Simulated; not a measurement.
# Band structure of MoS₂

A single layer of MoS₂ with a hexagonal cell, 3.1 Å from its lowest to its highest nuclei, a = 3.169 Å in the plane. These bands were calculated with the PBE functional (a plane-wave cutoff of 420 eV and 12 × 12 × 1 k-points). Dots are the computed points. Zero is the top of the valence band.

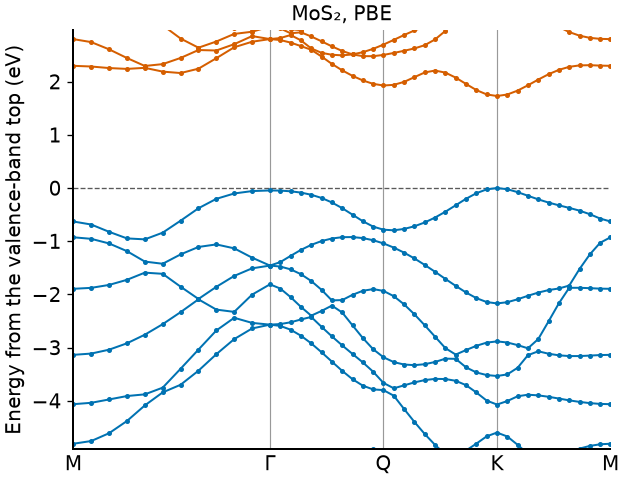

Both band edges lie at K on this path. The gap is 1.73 eV and direct on this path, to within 0.01 eV. Gaps from PBE tend to fall short of measured ones, often by a third or more. The run leaves out spin–orbit coupling, which splits some of these bands by up to a few tenths of an eV.

| point | highest filled (eV) | lowest empty (eV) | difference (eV) |
| --- | --- | --- | --- |
| M | −0.63 | 2.30 | 2.93 |
| Γ | −0.04 | 2.80 | 2.85 |
| Q | −0.78 | 1.93 | 2.71 |
| K | 0.00 | 1.73 | 1.73 |

Measured cost: 3.5 s on 4 threads of Arm Neoverse V2, shared host (SCF, fields at the nuclei and bands, PBE, MoS2, 3 atoms, k-mesh 12×12×1, cutoff 420 eV).
